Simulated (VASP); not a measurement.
# BaTiO3: structure and properties in VASP, part 4 of 7

How well does r2SCAN reproduce what experiment finds for BaTiO3? The cell is relaxed first, and properties follow on it. Left out of this account: 1 further run (core levels: core levels are not valid at this level). The start is a cell from a database of measured crystal structures.

VASP 6.6.1, plane waves and PAW; the level of theory is named at each step.

So far, gap on the k-mesh (eV): step 2 (relaxing cell and atoms (r2SCAN)) 2.37; step 3 (second relaxation) 2.37; step 4 (density, ELF and potential (r2SCAN)) 2.37; step 6 (total and projected DOS (r2SCAN)) 2.29. The relaxed cell has a = 3.987, c = 4.119 Å (conventional setting).

### 7. Vibrations at Γ (r2SCAN)

Level of this step: r2SCAN; plane waves and PAW (Ba_sv, Ti_sv, O) (VASP).

Zone-centre modes test whether the atoms sit at a minimum within this cell. IBRION = 6 takes the force constants from differences of forces between displaced cells, so the forces must be tight.

INCAR reads:

```
SYSTEM = BaTiO3
PREC = Accurate
ENCUT = 520
EDIFF = 1E-08
NELM = 100
ISMEAR = 0
SIGMA = 0.05
LREAL = .FALSE.
ALGO = Normal
METAGGA = R2SCAN
LASPH = .TRUE.
NBANDS = 26
LORBIT = 11
LWAVE = .FALSE.
LCHARG = .FALSE.
KPAR = 4
IBRION = 6
NFREE = 2
POTIM = 0.015
ISIF = 2
NSW = 1
```

POSCAR reads:

```
BaTiO3
1.0
    3.9873869246      0.0000000000      0.0000000000
    0.0000000000      3.9873869246      0.0000000000
    0.0000000000      0.0000000000      4.1187101708
Ba Ti O
1 1 3
Direct
    0.0000000000      0.0000000000      0.0066704939
    0.5000000000      0.5000000000      0.5251820461
    0.5000000000      0.5000000000      0.9706868149
    0.5000000000      0.0000000000      0.4872303225
    0.0000000000      0.5000000000      0.4872303225
```

KPOINTS reads:

```
Automatic mesh
0
Gamma
5 5 5
0 0 0
```

PAW data sets: Ba_sv, Ti_sv and O (PBE family, release 64).

Launch:

```sh
$ mpirun -np 4 vasp_std
```

What it wrote:

```text
[... set-up lines as in an earlier step ...]
 entering main loop
       N       E                     dE             d eps       ncg     rms          rms(c)
[... 15 cycles as in an earlier step ...]
DAV:  16    -0.742643283489E+02    0.13406E-06   -0.36304E-06  1268   0.124E-02    0.575E-03
DAV:  17    -0.742643279173E+02    0.43169E-06   -0.26508E-06  1280   0.111E-02    0.577E-04
DAV:  18    -0.742643278386E+02    0.78672E-07   -0.12267E-07  1086   0.240E-03    0.668E-04
DAV:  19    -0.742643278594E+02   -0.20852E-07   -0.23131E-08   900   0.129E-03    0.177E-04
DAV:  20    -0.742643278448E+02    0.14624E-07   -0.31219E-09   562   0.411E-04    0.888E-05
DAV:  21    -0.742643278547E+02   -0.99103E-08   -0.14560E-09   562   0.314E-04
   1 F= -.74264328E+02 E0= -.74264328E+02  d E =-.125236E-24
 Found     9 degrees of freedom:
 Finite differences POTIM= 0.01500 DOF=   9
 bond charge predicted
       N       E                     dE             d eps       ncg     rms          rms(c)
DAV:   1    -0.742606419840E+02    0.36859E-02   -0.35669E-01  2084   0.205E+00    0.122E-01
DAV:   2    -0.742635028978E+02   -0.28609E-02   -0.86038E-03  2308   0.472E-01    0.548E-02
DAV:   3    -0.742635516350E+02   -0.48737E-04   -0.14480E-04  2796   0.684E-02    0.301E-02
DAV:   4    -0.742635590499E+02   -0.74149E-05   -0.17305E-05  2200   0.311E-02    0.492E-03
DAV:   5    -0.742635595950E+02   -0.54511E-06   -0.31899E-06  2548   0.110E-02    0.194E-03
DAV:   6    -0.742635596001E+02   -0.51691E-08   -0.24341E-07  2678   0.396E-03    0.637E-04
DAV:   7    -0.742635595922E+02    0.78999E-08   -0.31042E-08  2016   0.167E-03
   2 F= -.74263560E+02 E0= -.74263560E+02  d E =-.127746E-24
[... from here on, the cycles between the ionic steps are left out ...]
   3 F= -.74263560E+02 E0= -.74263560E+02  d E =-.127388E-24
   4 F= -.74263766E+02 E0= -.74263766E+02  d E =-.349922E-25
   5 F= -.74263454E+02 E0= -.74263454E+02  d E =-.449520E-24
   6 F= -.74264164E+02 E0= -.74264164E+02  d E =-.947055E-25
   7 F= -.74264165E+02 E0= -.74264165E+02  d E =-.946132E-25
   8 F= -.74262610E+02 E0= -.74262610E+02  d E =-.711321E-22
   9 F= -.74262758E+02 E0= -.74262758E+02  d E =-.229280E-23
  10 F= -.74263637E+02 E0= -.74263637E+02  d E =-.137461E-24
  11 F= -.74263637E+02 E0= -.74263637E+02  d E =-.136346E-24
  12 F= -.74262759E+02 E0= -.74262759E+02  d E =-.705496E-26
  13 F= -.74262723E+02 E0= -.74262723E+02  d E =-.246887E-23
  14 F= -.74263659E+02 E0= -.74263659E+02  d E =-.127269E-24
  15 F= -.74263659E+02 E0= -.74263659E+02  d E =-.127549E-24
  16 F= -.74263627E+02 E0= -.74263627E+02  d E =-.124892E-24
  17 F= -.74263627E+02 E0= -.74263627E+02  d E =-.124425E-24
  18 F= -.74263675E+02 E0= -.74263675E+02  d E =-.455726E-25
 Finite differences progress:
  Degree of freedom:   9/  9
  Displacement:        1/  2
  Total:              17/ 18
 bond charge predicted
       N       E                     dE             d eps       ncg     rms          rms(c)
DAV:   1    -0.742652653003E+02   -0.15901E-02   -0.45374E+00  1420   0.116E+01    0.208E-01
DAV:   2    -0.742640414166E+02    0.12239E-02   -0.53810E-02  1488   0.140E+00    0.122E-01
DAV:   3    -0.742636870687E+02    0.35435E-03   -0.15772E-03  1876   0.231E-01    0.638E-02
DAV:   4    -0.742636068486E+02    0.80220E-04   -0.65372E-04  1508   0.183E-01    0.259E-02
DAV:   5    -0.742636195211E+02   -0.12672E-04   -0.10582E-04  1538   0.729E-02    0.173E-02
DAV:   6    -0.742636212056E+02   -0.16845E-05   -0.58584E-06  2008   0.180E-02    0.827E-03
DAV:   7    -0.742636211103E+02    0.95274E-07   -0.24248E-06  1646   0.123E-02    0.114E-03
DAV:   8    -0.742636211816E+02   -0.71282E-07   -0.45912E-07  1562   0.432E-03    0.980E-04
DAV:   9    -0.742636212061E+02   -0.24544E-07   -0.23957E-08  1304   0.120E-03    0.482E-04
DAV:  10    -0.742636212133E+02   -0.71677E-08   -0.89505E-09   846   0.802E-04
  19 F= -.74263621E+02 E0= -.74263621E+02  d E =-.331716E-24
 Finite differences progress:
  Degree of freedom:   9/  9
  Displacement:        2/  2
  Total:              18/ 18
```

Wall time 10 min (4 MPI ranks of Intel Xeon Platinum 8488C (Sapphire Rapids), shared host); peak memory 1.2 GiB.

From OUTCAR (step 7):

```text
   NELECT =      40.0000    total number of electrons

 E-fermi :   3.6823

 k-point     1 :       0.0000    0.0000    0.0000
  band No.  band energies     occupation
    ...
     16       1.9634      2.00000
     17       2.2267      2.00000
     18       2.8196      2.00000
     19       3.0134      2.00000
     20       3.0384      2.00000
     21       5.6965      0.00000
     22       6.1313      0.00000
     23       6.1672      0.00000
     24       7.8067      0.00000
     25       7.9810      0.00000
    ...

  Total        0.0345858     -0.0390702      0.0126731      0.0000000      0.0000000      0.0000000
  in kB        0.8461938     -0.9559130      0.3100660      0.0000000      0.0000000      0.0000000
  external PRESSURE =       0.0667823 kB  Pullay stress =       0.0000000 kB

 POSITION                                       TOTAL-FORCE (eV/Angst)
 -----------------------------------------------------------------------------------
      0.00000      0.00000      0.02747         0.000000      0.000000     -0.001644
      1.99369      1.99369      2.16307         0.000000      0.000000     -0.037019
      1.99369      1.99369      3.99798         0.000000      0.000000     -0.060798
      1.99369      0.00000      1.99176         0.000000      0.000000      0.089644
      0.00000      1.99369      2.00676         0.000000      0.000000      0.009817
 -----------------------------------------------------------------------------------
    total drift:                                0.000000      0.000000      0.013547

  FREE ENERGIE OF THE ION-ELECTRON SYSTEM (eV)
  ---------------------------------------------------
  free  energy   TOTEN  =       -74.2636212133 eV

  energy  without entropy=      -74.2636212133  energy(sigma->0) =      -74.26362121

 Eigenvectors and eigenvalues of the dynamical matrix
 ----------------------------------------------------

   1 f  =   16.251649 THz   102.112124 2PiTHz  542.096669 cm-1    67.211391 meV
             X         Y         Z           dx          dy          dz
      0.000000  0.000000  0.027474    -0.000000    0.000000    0.000340
      1.993693  1.993693  2.163073     0.000000    0.000000    0.172157
      1.993693  1.993693  3.997978    -0.000000   -0.000000   -0.890640
      1.993693  0.000000  2.006760    -0.000000    0.000000    0.297593
      0.000000  1.993693  2.006760     0.000000   -0.000000    0.297593

   2 f  =   14.129178 THz    88.776246 2PiTHz  471.298661 cm-1    58.433560 meV
             X         Y         Z           dx          dy          dz
      0.000000  0.000000  0.027474    -0.006101   -0.004159    0.000000
      1.993693  1.993693  2.163073     0.139302    0.094952   -0.000000
      1.993693  1.993693  3.997978    -0.376768   -0.256815    0.000000
      1.993693  0.000000  2.006760    -0.430398    0.395188   -0.000000
      0.000000  1.993693  2.006760     0.579771   -0.293371   -0.000000

   3 f  =   14.129178 THz    88.776246 2PiTHz  471.298661 cm-1    58.433560 meV
             X         Y         Z           dx          dy          dz
      0.000000  0.000000  0.027474    -0.004159    0.006101   -0.000000
      1.993693  1.993693  2.163073     0.094952   -0.139302    0.000000
      1.993693  1.993693  3.997978    -0.256815    0.376768   -0.000000
      1.993693  0.000000  2.006760    -0.293371   -0.579771    0.000000
      0.000000  1.993693  2.006760     0.395188    0.430398   -0.000000

   4 f  =   10.640649 THz    66.857169 2PiTHz  354.933841 cm-1    44.006168 meV
             X         Y         Z           dx          dy          dz
      0.000000  0.000000  0.027474     0.000000   -0.000000    0.051267
      1.993693  1.993693  2.163073     0.000000   -0.000000   -0.729258
      1.993693  1.993693  3.997978     0.000000    0.000000    0.171166
      1.993693  0.000000  2.006760    -0.000000   -0.000000    0.467042
      0.000000  1.993693  2.006760     0.000000   -0.000000    0.467042

[...]
X         Y         Z           dx          dy          dz
      0.000000  0.000000  0.027474    -0.508216   -0.395366   -0.000000
      1.993693  1.993693  2.163073     0.427595    0.332647    0.000000
      1.993693  1.993693  3.997978     0.220811    0.171779    0.000000
      1.993693  0.000000  2.006760     0.275091    0.186415    0.000000
      0.000000  1.993693  2.006760     0.239625    0.214006    0.000000

   9 f  =    5.386561 THz    33.844762 2PiTHz  179.676339 cm-1    22.277017 meV
             X         Y         Z           dx          dy          dz
      0.000000  0.000000  0.027474    -0.395366    0.508216    0.000000
      1.993693  1.993693  2.163073     0.332647   -0.427595   -0.000000
      1.993693  1.993693  3.997978     0.171779   -0.220811   -0.000000
      1.993693  0.000000  2.006760     0.214006   -0.239625   -0.000000
      0.000000  1.993693  2.006760     0.186415   -0.275091   -0.000000

  10 f  =    5.187315 THz    32.592865 2PiTHz  173.030220 cm-1    21.453003 meV
             X         Y         Z           dx          dy          dz
      0.000000  0.000000  0.027474    -0.000000   -0.000000    0.640311
      1.993693  1.993693  2.163073     0.000000    0.000000   -0.483426
      1.993693  1.993693  3.997978     0.000000    0.000000   -0.328657
      1.993693  0.000000  2.006760     0.000000    0.000000   -0.352339
      0.000000  1.993693  2.006760     0.000000    0.000000   -0.352339

  11 f/i=    0.023762 THz     0.149301 2PiTHz    0.792613 cm-1     0.098271 meV
             X         Y         Z           dx          dy          dz
      0.000000  0.000000  0.027474    -0.000000   -0.000000   -0.766403
      1.993693  1.993693  2.163073    -0.000000   -0.000000   -0.452597
      1.993693  1.993693  3.997978    -0.000000   -0.000000   -0.263530
      1.993693  0.000000  2.006760    -0.000000   -0.000000   -0.262997
      0.000000  1.993693  2.006760    -0.000000   -0.000000   -0.262997

  12 f/i=    0.027097 THz     0.170256 2PiTHz    0.903863 cm-1     0.112065 meV
             X         Y         Z           dx          dy          dz
      0.000000  0.000000  0.027474    -0.273591   -0.713818    0.000000
      1.993693  1.993693  2.163073    -0.162108   -0.422950    0.000000
      1.993693  1.993693  3.997978    -0.094211   -0.245803    0.000000
      1.993693  0.000000  2.006760    -0.094700   -0.249046    0.000000
      0.000000  1.993693  2.006760    -0.095454   -0.247078    0.000000

  13 f/i=    0.027097 THz     0.170256 2PiTHz    0.903863 cm-1     0.112065 meV
             X         Y         Z           dx          dy          dz
      0.000000  0.000000  0.027474    -0.713818    0.273591    0.000000
      1.993693  1.993693  2.163073    -0.422950    0.162108    0.000000
      1.993693  1.993693  3.997978    -0.245803    0.094211    0.000000
      1.993693  0.000000  2.006760    -0.247078    0.095454    0.000000
      0.000000  1.993693  2.006760    -0.249046    0.094700    0.000000

  14 f/i=    3.777957 THz    23.737605 2PiTHz  126.019089 cm-1    15.624369 meV
             X         Y         Z           dx          dy          dz
      0.000000  0.000000  0.027474    -0.001273   -0.003494   -0.000000
      1.993693  1.993693  2.163073    -0.235052   -0.644975   -0.000000
      1.993693  1.993693  3.997978     0.081048    0.222393   -0.000000
      1.993693  0.000000  2.006760     0.123214    0.550442   -0.000000
      0.000000  1.993693  2.006760     0.200601    0.338094   -0.000000

  15 f/i=    3.777957 THz    23.737605 2PiTHz  126.019089 cm-1    15.624369 meV
             X         Y         Z           dx          dy          dz
      0.000000  0.000000  0.027474     0.003494   -0.001273   -0.000000
      1.993693  1.993693  2.163073     0.644975   -0.235052    0.000000
      1.993693  1.993693  3.997978    -0.222393    0.081048    0.000000
      1.993693  0.000000  2.006760    -0.338094    0.200601    0.000000
      0.000000  1.993693  2.006760    -0.550442    0.123214    0.000000

 ELASTIC MODULI CONTR FROM IONIC RELAXATION (kBar)
 Direction    XX          YY          ZZ          XY          YZ          ZX
 --------------------------------------------------------------------------------
 XX         -80.8435     26.6816   -188.2321      0.0000      0.0000     -0.0000
 YY          26.6816    -80.8435   -188.2321      0.0000      0.0000     -0.0000
 ZZ        -188.2321   -188.2321  -1738.5005      0.0000      0.0000     -0.0000
 XY           0.0000      0.0000      0.0000      0.0000      0.0000      0.0000
 YZ           0.0000      0.0000      0.0000      0.0000    -20.8891     -0.0000
 ZX          -0.0000     -0.0000     -0.0000      0.0000     -0.0000    -20.8903
 --------------------------------------------------------------------------------

[... 8 parts as in an earlier step ...]

[... 9 further parts left out ...]
```

The last energy, forces, stress and levels in OUTCAR belong to the last displaced cell, not to the cell of POSCAR.

This step gave:

```yaml
bands: 26
irreducible_k_points: 18
pressure_of_the_cell: 0.03183 GPa
largest_force_of_the_cell: 0.008178 eV/Å
```

Transverse limit, no LO-TO splitting. Modes at Γ, with each element's share of the kinetic energy (negative means imaginary):

```
mode  frequency (cm⁻¹)  symmetry  Ba %  Ti %  O %
   1            -126.0         E     0    47   53
   2            -126.0         E     0    47   53
   3              -0.9  acoustic    58    21   21
   4              -0.9  acoustic    58    21   21
   5              -0.8  acoustic    59    20   21
   6             173.0        A1    41    23   36
   7             179.7         E    41    29   29
   8             179.7         E    41    29   29
   9             300.6         B     0     0  100
  10             308.8         E     0     0  100
  11             308.8         E     0     0  100
  12             354.9        A1     0    53   47
  13             471.3         E     0     3   97
  14             471.3         E     0     3   97
  15             542.1        A1     0     3   97
```

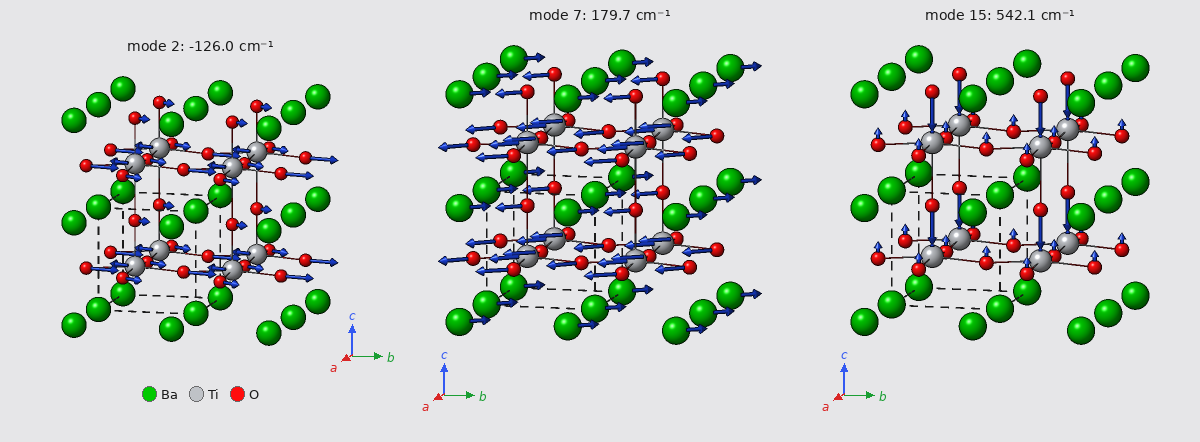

Displacement patterns of modes 2, 7 and 15 at Γ; arrows are exaggerated. 2×2×2 cells are drawn. Some periodic images of atoms are drawn too.

The three acoustic modes lie within 0.9 cm⁻¹ of zero, but 2 optical modes are imaginary, so the cell is a saddle point and not a minimum. By the characters of their eigenvectors the optical modes sort into (cm⁻¹) Raman active: E 126i, A1 173, E 180, B 301, E 309, A1 355, E 471, A1 542; infrared active: E 126i, A1 173, E 180, E 309, A1 355, E 471, A1 542. B labels carry no number here, since it depends on the setting of the axes.

(Part 4 of 7 ends here.)

[Lines on the potential files, build, host, timing and source positions are cut from VASP's logs without a mark.]

[Logs are printed without paths, hosts, clocks, repeated set-up lines and the standing remarks that a program may print on its own settings, such as how far it seeks lower states.]

[Hosts, paths, dates, database ids (printed as entryN), source tags and the programs' standing remarks are cut or masked in the printed files.]

[A measured line is paired with the nearest computed mode of its activity, which favours agreement.]

[In band tables of VASP the shares of atoms and orbitals are scaled to a sum of 1 inside the atoms' spheres.]
